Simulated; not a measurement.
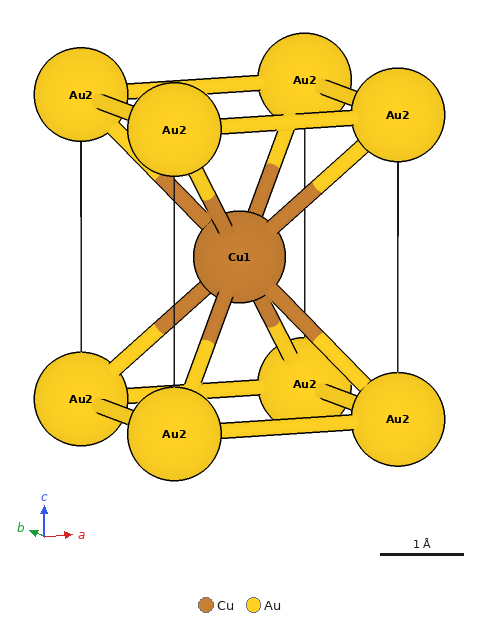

Fig. 1: The input geometry (ball-and-stick view of the cell of the calculation, seen slightly off an axis; atoms are numbered from 1 in the order of the input). An atom can appear more than once, as a periodic image. Near neighbours in the periodic cell (some may lie outside the picture): Cu has 8 Au at 2.78 Å and 4 Cu at 2.92 Å; Au has 4 Au at 2.92 Å and 8 Cu at 2.78 Å.

# Geometry relaxation, with input and output: CuAu

The run: geometry relaxation of CuAu (2 atoms in the cell). Method and program: DFT PBE, scalar-relativistic, plane waves, PAW, no spin polarisation.

The structure was made by a generator, so it may or may not be a known phase. Figures and captions count atoms from 1; the log counts them from 0 in places.

**Input file**
```yaml
crystal:
  lattice:
    - [2.9238416366, 0.0, 0.0]
    - [0.0, 2.9238416366, 0.0]
    - [0.0, 0.0, 3.7206733566]
  atoms:
    - { symbol: Cu, position: [0.5, 0.5, 0.5] }
    - { symbol: Au, position: [0.0, 0.0, 0.0] }
basis:
  ecutwfc: 420
kpoints:
  mp_grid: { grid: [18, 18, 18] }
hamiltonian:
  xc: pbe
scf:
  occupations: { method: gaussian, width: 0.1 }
output:
  forces: true
  stress: true
  eigenvalues: true
  write_density: true
  write_potential: true
  elf: true
  volumetric_format: npy
relax:
  adjacent_minimum: "off"
  f_tol: 0.01
  max_steps: 30
  cell: { stress_tol: 0.1, fix: [volume] }
```

Hardware: 1 thread of Intel Xeon @ 2.50GHz (Skylake/Cascade Lake), 189 GiB of memory available, shared host.

Command:
```bash
dft run input.yaml --threads 1 --pin off --max-ram 2560MiB --backend cpu --events-out ev --progress --plain --runs-dir out
```

**What the program printed**
```
Engine: dft, x86_64-unknown-linux-gnu
Pseudopotentials: kind: paw
Pseudopotential: Cu, paw, valence charge 19, recommended cutoff 420 eV (normal), Cu.paw
Pseudopotential: Au, paw, valence charge 19, recommended cutoff 420 eV (normal), Au.paw
Functional definition: PBE
  parameter kappa = 0.804
  parameter beta = 0.06672455060314922
  exchange = pbe_x(kappa = kappa, mu = beta*pi^2/3)
  correlation = pbe_c(beta = beta)
Crystal: 2 atoms, lattice volume = 31.807 Å³
Basis set: ecut = 420 eV, 617 PW (Γ), exchange–correlation on 40×40×50 points (8 copies of the dense FFT grid, shifted against one another)
Bands: 23, of which v1, the nominal top of the filled ones, is band 19 counted from 1 (18 counted from 0)
Symmetry: 16 space group operations
Space group: P4/mmm (ITA 123), of the structure as read, at distance tolerance 3.2e-5 Å
k-points: 550 of 5832
Non-local potential: Cu, projectors of the file, l = 0: 3, l = 1: 2, l = 2: 3, l = 3: 1
Non-local potential: Au, projectors of the file, l = 0: 3, l = 1: 2, l = 2: 2, l = 3: 1
PAW form: soft (Blöchl's): semilocal exchange-correlation on the pseudo side does not see the compensation charge
PAW one-centre angular grid: Cu, 590 points (default); XC on 64 Gauss nodes
PAW one-centre angular grid: Au, 590 points (default); XC on 64 Gauss nodes
Initial density: superposition of atomic densities (neutral atoms: chi_scale 0, normalization atom), corrected by the library's trained network
Initial wavefunctions: pseudopotential atomic-orbital guess
Functional: x = pbe(κ = 0.804, μ = 0.2195149727645171), c = pbe(β = 0.06672455060314922)
SCF iter   1: F=—  HF=-19774.566038 eV  |F-HF|=—  |Δ(HF+E_count)|=         —  Δρ=2.50e-3  dr2=1.40e-3  ethr=1.77e-3  ⟨swp⟩=5.2  Hψ=47874  notcnv=0
preconditioner: auto → Kerker (q_TF=auto, 2.810 Å⁻¹)  [metal: Δε(μ)=0.007 eV  Ē_g=9.928 eV  σ=0.100 eV  W_gap=0.04  n_scr=14 (ndim 8)  ℏωp=30.9 eV  f_vac=0.000  D(μ)=0.52/eV (n_scr^D=2)]
SCF iter   2: F=—  HF=-19774.566465 eV  |F-HF|=—  |Δ(HF+E_count)|=   4.27e-4  Δρ=9.04e-4  dr2=2.10e-4  ethr=3.68e-6  ⟨swp⟩=2.0  Hψ=24644  notcnv=0
SCF iter   3: F=—  HF=-19774.566507 eV  |F-HF|=—  |Δ(HF+E_count)|=   4.13e-5  Δρ=5.08e-4  dr2=9.24e-5  ethr=5.53e-7  ⟨swp⟩=1.1  Hψ=12994  notcnv=0
SCF iter   4: F=—  HF=-19774.566472 eV  |F-HF|=—  |Δ(HF+E_count)|=   3.44e-5  Δρ=1.20e-4  dr2=5.02e-6  ethr=2.43e-7  ⟨swp⟩=2.0  Hψ=15758  notcnv=0
SCF iter   5: F=—  HF=-19774.566472 eV  |F-HF|=—  |Δ(HF+E_count)|=   1.00e-7  Δρ=6.40e-5  dr2=1.01e-6  ethr=1.32e-8  ⟨swp⟩=2.0  Hψ=18405  notcnv=0
SCF iter   6: F=—  HF=-19774.566473 eV  |F-HF|=—  |Δ(HF+E_count)|=   3.83e-7  Δρ=1.28e-5  dr2=1.01e-7  ethr=2.65e-9  ⟨swp⟩=2.0  Hψ=16584  notcnv=0
SCF iter   7: F=-19774.566473 eV  HF=-19774.566473 eV  |F-HF|=3.80e-9  |Δ(HF+E_count)|=   2.42e-8  Δρ=5.29e-6  dr2=6.04e-9  ethr=2.63e-10  ⟨swp⟩=7.6  Hψ=73565  notcnv=0
the search or the solves at the SCF's close seem to have found levels that the self-consistency loop had missed (the run counts 1). By its estimate they hold under 1e-12 electrons; where the run keeps them, the occupations were computed again with them
SCF 1 converged in 7 iterations: F = -19774.566473 eV  dr2 = 6.04e-9
  greatest PAW one-centre occupation: 1.000 electrons in one spin orbital (limit 2), on the Au atom at site 1 (counted from 0), in its partial waves of l = 0
relax step   1: F+E_penalty+E_count = -19774.56647269 eV  Δ(F+E_penalty+E_count) = +0.000e0 eV  max|allowed force component| = 2.043e-28 eV/Å  Δτ_max = 0.0000 Å  P = -6.969 GPa  Ω = 31.807 Å³  fix = [volume]  reactions: volume -6.969 GPa  (7 SCF iters, dr2 threshold 1.00e-7 eV, accepted)
Initial density: handed on by an earlier stage of this run
Initial wavefunctions: those handed on with the density
iter 1 solved again at ethr=3.57e-8 eV; its pass at ethr=3.10e-3 eV (dr2=1.36e-5 eV) is discarded
SCF iter   1: F=—  HF=-19774.566534 eV  |F-HF|=—  |Δ(HF+E_count)|=         —  Δρ=1.15e-4  dr2=3.28e-6  ethr=3.57e-8  ⟨swp⟩=3.0  Hψ=61576  notcnv=0
preconditioner: auto → Kerker (q_TF=auto, 2.810 Å⁻¹)  [metal: Δε(μ)=0.027 eV  Ē_g=9.934 eV  σ=0.100 eV  W_gap=0.15  n_scr=14 (ndim 8)  ℏωp=30.9 eV  f_vac=0.000  D(μ)=0.51/eV (n_scr^D=2)]
SCF iter   2: F=—  HF=-19774.566504 eV  |F-HF|=—  |Δ(HF+E_count)|=   2.99e-5  Δρ=6.20e-5  dr2=1.13e-6  ethr=8.64e-9  ⟨swp⟩=1.2  Hψ=12763  notcnv=0
SCF iter   3: F=—  HF=-19774.566504 eV  |F-HF|=—  |Δ(HF+E_count)|=   2.90e-7  Δρ=3.06e-5  dr2=2.70e-7  ethr=2.96e-9  ⟨swp⟩=2.1  Hψ=18982  notcnv=0
iter 4 did not close the SCF: its close was put off for the readings that it lacked (scf_convergence_deferred on its scf_iter line)
SCF iter   4: F=-19774.566504 eV  HF=-19774.566504 eV  |F-HF|=1.02e-8  |Δ(HF+E_count)|=   6.01e-8  Δρ=7.76e-6  dr2=2.19e-8  ethr=7.10e-10  ⟨swp⟩=2.0  Hψ=15728  notcnv=0
iter 5 did not close the SCF: its close was put off for the readings that it lacked (scf_convergence_deferred on its scf_iter line)
SCF iter   5: F=-19774.566504 eV  HF=-19774.566504 eV  |F-HF|=1.80e-9  |Δ(HF+E_count)|=   4.10e-9  Δρ=2.69e-6  dr2=2.44e-9  ethr=5.77e-11  ⟨swp⟩=2.4  Hψ=18930  notcnv=0
SCF iter   6: F=-19774.566504 eV  HF=-19774.566504 eV  |F-HF|=9.46e-11  |Δ(HF+E_count)|=  2.11e-10  Δρ=7.10e-7  dr2=2.29e-10  ethr=6.43e-12  ⟨swp⟩=4.8  Hψ=65885  notcnv=0
SCF 2 converged in 6 iterations: F = -19774.566504 eV  dr2 = 2.29e-10
relax step   2: F+E_penalty+E_count = -19774.56650413 eV  Δ(F+E_penalty+E_count) = -3.144e-5 eV  max|allowed force component| = 1.854e-29 eV/Å  Δτ_max = 0.0000 Å  P = -6.966 GPa  Ω = 31.807 Å³  energy of the carried Pulay correction = -3.676e-7 eV  fix = [volume]  reactions: volume -6.966 GPa  (6 SCF iters, dr2 threshold 2.83e-8 eV, accepted)
iter 1 solved again at ethr=3.32e-7 eV; its pass at ethr=3.10e-3 eV (dr2=1.26e-4 eV) is discarded
SCF iter   1: F=—  HF=-19774.566580 eV  |F-HF|=—  |Δ(HF+E_count)|=         —  Δρ=3.50e-4  dr2=3.12e-5  ethr=3.32e-7  ⟨swp⟩=3.0  Hψ=62068  notcnv=0
preconditioner: auto → Kerker (q_TF=auto, 2.810 Å⁻¹)  [metal: Δε(μ)=0.024 eV  Ē_g=9.936 eV  σ=0.100 eV  W_gap=0.13  n_scr=14 (ndim 8)  ℏωp=30.9 eV  f_vac=0.000  D(μ)=0.51/eV (n_scr^D=2)]
SCF iter   2: F=—  HF=-19774.566553 eV  |F-HF|=—  |Δ(HF+E_count)|=   2.72e-5  Δρ=1.87e-4  dr2=1.06e-5  ethr=8.22e-8  ⟨swp⟩=1.2  Hψ=12749  notcnv=0
SCF iter   3: F=—  HF=-19774.566543 eV  |F-HF|=—  |Δ(HF+E_count)|=   9.91e-6  Δρ=1.00e-4  dr2=2.87e-6  ethr=2.79e-8  ⟨swp⟩=2.1  Hψ=18882  notcnv=0
SCF iter   4: F=—  HF=-19774.566543 eV  |F-HF|=—  |Δ(HF+E_count)|=   2.62e-7  Δρ=2.43e-5  dr2=2.26e-7  ethr=7.56e-9  ⟨swp⟩=2.0  Hψ=15801  notcnv=0
SCF iter   5: F=—  HF=-19774.566543 eV  |F-HF|=—  |Δ(HF+E_count)|=   4.73e-8  Δρ=9.06e-6  dr2=2.62e-8  ethr=5.95e-10  ⟨swp⟩=2.4  Hψ=18717  notcnv=0
SCF iter   6: F=—  HF=-19774.566543 eV  |F-HF|=—  |Δ(HF+E_count)|=   2.19e-9  Δρ=2.27e-6  dr2=2.24e-9  ethr=6.89e-11  ⟨swp⟩=2.1  Hψ=16255  notcnv=0
SCF iter   7: F=—  HF=-19774.566543 eV  |F-HF|=—  |Δ(HF+E_count)|=  1.06e-10  Δρ=1.31e-6  dr2=5.38e-10  ethr=5.90e-12  ⟨swp⟩=2.1  Hψ=20634  notcnv=0
SCF iter   8: F=-19774.566543 eV  HF=-19774.566543 eV  |F-HF|=2.18e-11  |Δ(HF+E_count)|=  1.82e-11  Δρ=2.42e-7  dr2=1.69e-11  ethr=1.00e-12  ⟨swp⟩=4.4  Hψ=62952  notcnv=0
SCF 3 converged in 8 iterations: F = -19774.566543 eV  dr2 = 1.69e-11
relax step   3: F+E_penalty+E_count = -19774.56654302 eV  Δ(F+E_penalty+E_count) = -3.889e-5 eV  max|allowed force component| = 8.835e-29 eV/Å  Δτ_max = 0.0000 Å  P = -6.954 GPa  Ω = 31.807 Å³  energy of the carried Pulay correction = -1.475e-6 eV  fix = [volume]  reactions: volume -6.954 GPa  (8 SCF iters, accepted)
Initial wavefunctions: pseudopotential atomic-orbital guess (no wavefunctions were taken with the density)
iter 1 solved again at ethr=6.73e-9 eV; its pass at ethr=3.10e-3 eV (dr2=2.56e-6 eV) is discarded
SCF iter   1: F=—  HF=-19774.566574 eV  |F-HF|=—  |Δ(HF+E_count)|=         —  Δρ=3.04e-5  dr2=1.09e-8  ethr=6.73e-9  ⟨swp⟩=3.1  Hψ=84770  notcnv=0
preconditioner: auto → Kerker (q_TF=auto, 2.810 Å⁻¹)  [metal: Δε(μ)=0.021 eV  Ē_g=9.936 eV  σ=0.100 eV  W_gap=0.12  n_scr=14 (ndim 8)  ℏωp=30.9 eV  f_vac=0.000  D(μ)=0.51/eV (n_scr^D=2)]
SCF iter   2: F=—  HF=-19774.566547 eV  |F-HF|=—  |Δ(HF+E_count)|=   2.70e-5  Δρ=1.55e-5  dr2=2.85e-9  ethr=2.87e-11  ⟨swp⟩=2.1  Hψ=22668  notcnv=0
iter 3 did not close the SCF: its close was put off for the readings that it lacked (scf_convergence_deferred on its scf_iter line)
SCF iter   3: F=-19774.566547 eV  HF=-19774.566547 eV  |F-HF|=6.18e-11  |Δ(HF+E_count)|=   2.62e-7  Δρ=5.57e-7  dr2=3.39e-11  ethr=7.51e-12  ⟨swp⟩=2.1  Hψ=18383  notcnv=0
iter 4 did not close the SCF: its close was put off for the readings that it lacked (scf_convergence_deferred on its scf_iter line)
SCF iter   4: F=-19774.566547 eV  HF=-19774.566547 eV  |F-HF|=1.09e-11  |Δ(HF+E_count)|=  8.37e-11  Δρ=2.02e-7  dr2=5.48e-12  ethr=1.00e-12  ⟨swp⟩=1.0  Hψ=12650  notcnv=0
iter 5 did not close the SCF: its close was put off for the readings that it lacked (scf_convergence_deferred on its scf_iter line)
SCF iter   5: F=-19774.566547 eV  HF=-19774.566547 eV  |F-HF|=7.28e-12  |Δ(HF+E_count)|=  3.64e-12  Δρ=7.99e-8  dr2=1.12e-12  ethr=1.00e-12  ⟨swp⟩=1.0  Hψ=12650  notcnv=0
iter 6 did not close the SCF: its close was put off for the readings that it lacked (scf_convergence_deferred on its scf_iter line)
SCF iter   6: F=-19774.566547 eV  HF=-19774.566547 eV  |F-HF|=7.28e-12  |Δ(HF+E_count)|=    0.00e0  Δρ=2.85e-8  dr2=2.21e-13  ethr=1.00e-12  ⟨swp⟩=1.0  Hψ=12650  notcnv=0
SCF iter   7: F=-19774.566547 eV  HF=-19774.566547 eV  |F-HF|=7.28e-12  |Δ(HF+E_count)|=  7.28e-12  Δρ=1.14e-8  dr2=4.49e-14  ethr=1.00e-12  ⟨swp⟩=3.0  Hψ=43324  notcnv=0
SCF 4 converged in 7 iterations: F = -19774.566547 eV  dr2 = 4.49e-14
relax step   4: F+E_penalty+E_count = -19774.56654736 eV  Δ(F+E_penalty+E_count) = -4.342e-6 eV  max|allowed force component| = 1.187e-28 eV/Å  Δτ_max = 0.0000 Å  P = -6.955 GPa  Ω = 31.807 Å³  fix = [volume]  reactions: volume -6.955 GPa  stress off target by 4.26e-3 GPa on what of the cell is left free  SCF on the basis re-selected at this cell (its energy is not comparable with the rows above)  (7 SCF iters)
```

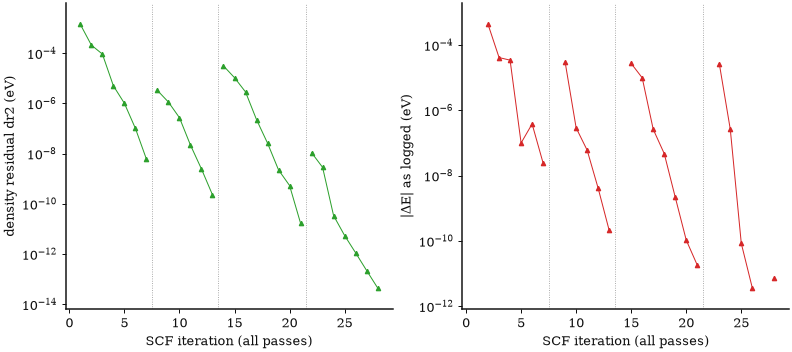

Fig. 2: Convergence of the self-consistent field: density residual dr2 and size of the energy change against the SCF iteration. The dotted lines part the SCF passes of the relaxation: geometry steps, rejected trials and re-solves on a re-selected basis. The passes take 7, 6, 8 and 7 iterations.

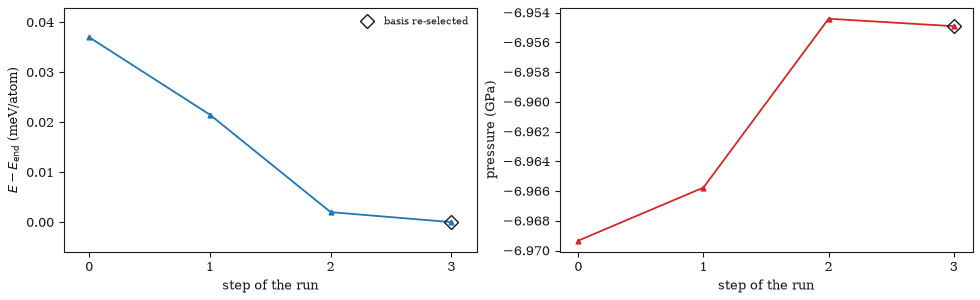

Fig. 3: Progress of the relaxation, step by step (the first geometry is step 0 here and step 1 in the log). Over 2 geometry steps the energy falls by next to nothing (0.0 meV per atom). All forces vanish by symmetry, so only the cell relaxes. Pressure: −6.97 GPa at the start and −6.95 GPa at the end. The atoms keep their places relative to the cell (all moves are under 0.005 Å). Among the contacts that change: Cu1–Cu1 2.924 → 2.917 Å, Au2–Au2 2.924 → 2.917 Å. The space group stays P4/mmm (No. 123). A last SCF at the same geometry on a re-selected plane-wave basis shifts the energy by next to nothing (0.0 meV per atom). (Atoms are counted from 1 in the order of the input.)

```
basis re-selected at this cell: Δ(F+E_penalty+E_count) = -4.342e-6 eV, ΔP = -0.001 GPa vs the last step (what re-selecting the basis moved, of the pressure what is left beyond the Pulay correction that the steps carried, after the strain that the cell walked since its last selection, with what the two solves' SCF thresholds leave and, on support functions, any second-order correction that the steps lacked; it is no measure of the basis error at this ecutwfc). This SCF's stress stands 4.26e-3 GPa from its target on what of the cell is left free (relax.cell.stress_tol is 1.00e-1 GPa) and its largest allowed force component is 1.19e-28 eV/Å (relax.f_tol is 1.00e-2 eV/Å): within both
SCF converged after 7 iterations
Free energy (F): -19774.566547 eV
Harris-Foulkes:  -19774.566547 eV  (|F-HF|=7.28e-12)
Internal energy: -19774.563999 eV  (E = F + TS)
E sigma→0 (E₀):  -19774.565273 eV
Entropy (-TS):   -0.002548 eV (-1.274 meV/atom)
Fermi energy:    16.880360 eV
--- Per-component energies (eV) ---
  E_band       = -626.160679
  E_kinetic    = 902.007470
  E_local      = -6185.281714  (includes V_loc(G=0)·N_el)
  E_nonlocal   = 469.518054
  E_hartree    = 2699.670150
  E_xc         = -315.818606
  E_vxc        = -388.431036  (∫ρ·V_xc dr)
  E_paw        = -11374.756874  (= ΣΔE_a)
  E_vpaw       = -823.315487  (= ΣTr[D̂ρ^β])
  E_aug_tail   = 0.001738  (compensation charges beyond the density's cutoff)
  E_ewald      = -5969.904217
  E_smearing   = -0.002548  (= −TS)
  E_closure    = -0.000000  (closes the sum)
  Σ components = -19774.566547   (vs F -19774.566547, Δ=0.00e0)
--- Forces (eV/Å), atoms counted from 1 ---
  atom   1  Cu    -0.00000000    -0.00000000    -0.00000000
  atom   2  Au     0.00000000     0.00000000     0.00000000
  max |Σ_I F_I| component: 2.17e-28 eV/Å
--- Stress (GPa, compression-positive) ---
       -6.952792       0.000000      -0.000000
        0.000000      -6.952792      -0.000000
       -0.000000      -0.000000      -6.959176
  P = ⅓ Tr σ = -6.9549 GPa (-69.549 kbar)
--- Band table (eV; the first three rows and the last of 550) ---
  k-point 0: bands = ["-95.1872", "-88.6484", "-52.5759", "-52.5693", "-52.5693", "-40.0720", "-40.0329", "-40.0329", "7.8837", "10.9774", "11.1068", "13.1238", "13.1238", "13.9860", "14.3706", "14.9377", "15.2942", "15.4771", "15.4771", "19.3613", "24.4954", "26.2374", "26.2374"]
  k-point 1: bands = ["-95.1872", "-88.6484", "-52.5759", "-52.5693", "-52.5693", "-40.0721", "-40.0329", "-40.0329", "7.9207", "10.9841", "11.1186", "13.1294", "13.1294", "13.9913", "14.3611", "14.9292", "15.2881", "15.4560", "15.4560", "19.0811", "24.8344", "26.3067", "26.3067"]
  k-point 2: bands = ["-95.1872", "-88.6484", "-52.5759", "-52.5693", "-52.5693", "-40.0725", "-40.0329", "-40.0329", "8.0306", "11.0036", "11.1530", "13.1461", "13.1461", "14.0070", "14.3335", "14.9037", "15.2702", "15.3953", "15.3953", "18.3997", "25.6927", "26.5117", "26.5117"]
  k-point 549: bands = ["-95.1859", "-88.6417", "-52.5793", "-52.5793", "-52.5743", "-40.1246", "-40.1246", "-40.0586", "11.0013", "11.6753", "11.6753", "13.7715", "13.9106", "14.0253", "14.0253", "14.9523", "15.1246", "15.3443", "21.7260", "22.1500", "22.1500", "22.1546", "23.4145"]
--- Relaxed structure (3 steps of the walk, 3 accepted, 1 SCFs on fresh bases) ---
  F+E_penalty+E_count = -19774.56654736 eV   max|allowed force component| = 1.187e-28 eV/Å   (the final SCF, on the basis selected at the relaxed cell)
  cell:  # Å, volume = 31.8075 Å³
    - [2.917143799372055, -1.1107882326137531e-35, 0.0]
    - [-1.1107882326137531e-35, 2.917143799372055, 0.0]
    - [0.0, 0.0, 3.7377784945367227]
  atoms:
    - { symbol: Cu, position: [0.49999999999999994, 0.49999999999999994, 0.5] }
    - { symbol: Au, position: [-1.5336518331594148e-44, -1.9170647914492684e-45, 0.0] }
```

**Trajectory as extended XYZ (Å, eV, eV/Å), 4 frames, from step=1 to step=4**
```
2
Lattice="2.9238 0.0000 0.0000 0.0000 2.9238 0.0000 0.0000 0.0000 3.7207" Properties=species:S:1:pos:R:3:forces:R:3 step=1 energy=-19774.56647 pressure_GPa=-6.97
Cu    1.4619    1.4619    1.8603    0.0000   0.0000   0.0000
Au    0.0000    0.0000    0.0000    0.0000   0.0000   0.0000
2
Lattice="2.9222 0.0000 0.0000 0.0000 2.9222 0.0000 0.0000 0.0000 3.7249" Properties=species:S:1:pos:R:3:forces:R:3 step=2 energy=-19774.56650 pressure_GPa=-6.97
Cu    1.4611    1.4611    1.8625    0.0000   0.0000   0.0000
Au    0.0000    0.0000    0.0000    0.0000   0.0000   0.0000
2
Lattice="2.9171 0.0000 0.0000 0.0000 2.9171 0.0000 0.0000 0.0000 3.7378" Properties=species:S:1:pos:R:3:forces:R:3 step=3 energy=-19774.56654 pressure_GPa=-6.95
Cu    1.4586    1.4586    1.8689    0.0000   0.0000   0.0000
Au    0.0000    0.0000    0.0000    0.0000   0.0000   0.0000
2
Lattice="2.9171 0.0000 0.0000 0.0000 2.9171 0.0000 0.0000 0.0000 3.7378" Properties=species:S:1:pos:R:3:forces:R:3 step=4 energy=-19774.56655 pressure_GPa=-6.95
Cu    1.4586    1.4586    1.8689    0.0000   0.0000   0.0000
Au    0.0000    0.0000    0.0000    0.0000   0.0000   0.0000
```

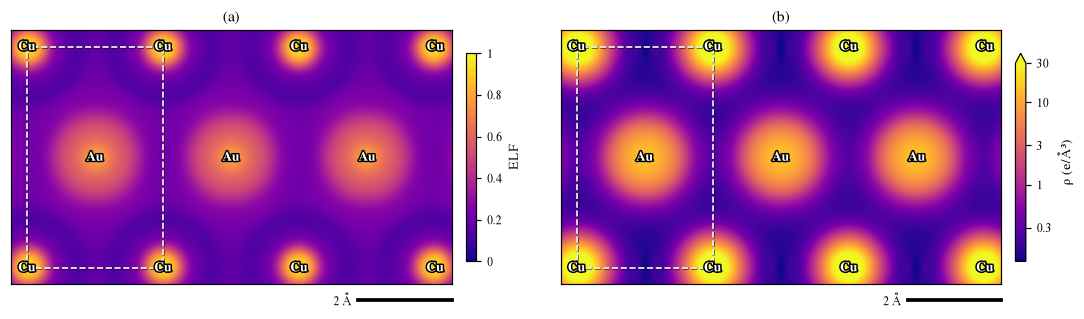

Fig. 4: (a) ELF; (b) valence electron density on the (101̄) plane of the conventional cell. Atoms in the plane: Cu and Au. Cu–Au (2.78 Å): ρ at the midpoint is about 0.26 e/Å³; the ELF is about 0.25 at the midpoint; no localised pair between them. Cu–Cu (2.92 Å): ρ is about 0.11 e/Å³ halfway; the ELF is about 0.20 at the midpoint (no shared electron pair). Au–Au (2.92 Å): ρ is about 0.27 e/Å³ halfway; the ELF is about 0.20 at the midpoint (no localised pair between them). Away from the nuclei the density in this plane falls to 0.12 e/Å³ at its lowest. The strong features right at Cu and Au lie inside the PAW spheres (semicore, d or f shells) and say nothing about bonding. In a PAW calculation such maps are meaningful between the atoms, not at the nuclei.

**Key numbers**

| quantity | value |
| --- | --- |
| outcome | converged |
| space group (tolerance 0.01 Å) | P4/mmm (123) |
| electrons treated | 38 |
| free energy | −19774.5665 eV |
| Fermi energy | 16.880 eV |
| gap on the k-point mesh | none (metallic) |
| pressure | −6.95 GPa |
| final volume | 31.81 Å³ |
| largest force (length of the vector) at the end | under 0.001 eV/Å |
| final cell | a = 2.917 Å, b = 2.917 Å, c = 3.738 Å, α = 90.00°, β = 90.00°, γ = 90.00° |
| wall time | 3.3 min |
| peak memory | 0.65 GiB |

**Remarks**

Spin–orbit coupling is left out, which matters for Au. The cell is under a tension of 7.0 GPa at this level, so it is not at its equilibrium volume.
